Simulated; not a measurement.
# Light absorbed by a sheet of CdF₂

A sheet of CdF₂, a = 3.862 Å in the plane. Its cell was built from a single layer of CdCl₂, with all Cl replaced by F. The run used PBE, for independent particles, on a mesh of 12 × 12 × 1 k-points, with Gaussian lines of 0.17 eV full width. The curve is for a free sheet in a vacuum, with light falling on it at a right angle.

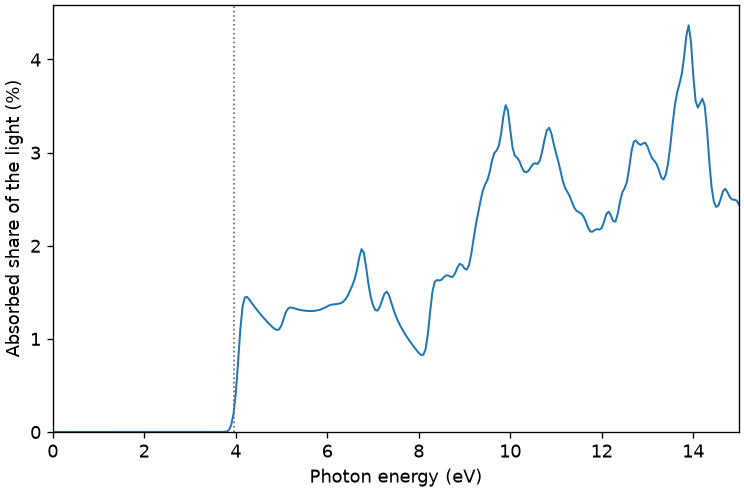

The dotted line marks the smallest vertical gap on the mesh, 3.95 eV. In the range drawn absorption is strongest at 13.9 eV, where the sheet takes up 4.4 % of the light. The first maximum lies at 4.2 eV with 1.5 %. At 5 eV it absorbs 1.1 %.

The attraction between electron and hole, which binds excitons especially strongly in sheets, is left out. Local fields are left out too. PBE as a rule gives too small a gap, which the missing attraction, strong in sheets, offsets in part. Whether the sheet is stable in this form isn't tested.

Values given without a source come from calculations.

The run (SCF and optical response, PBE, CdF2, 3 atoms, k-mesh 7×7×1, cutoff 420 eV, dense mesh 12×12×1) took 9.6 s on 4 threads of AMD EPYC 9R45 (Zen 5), shared host.
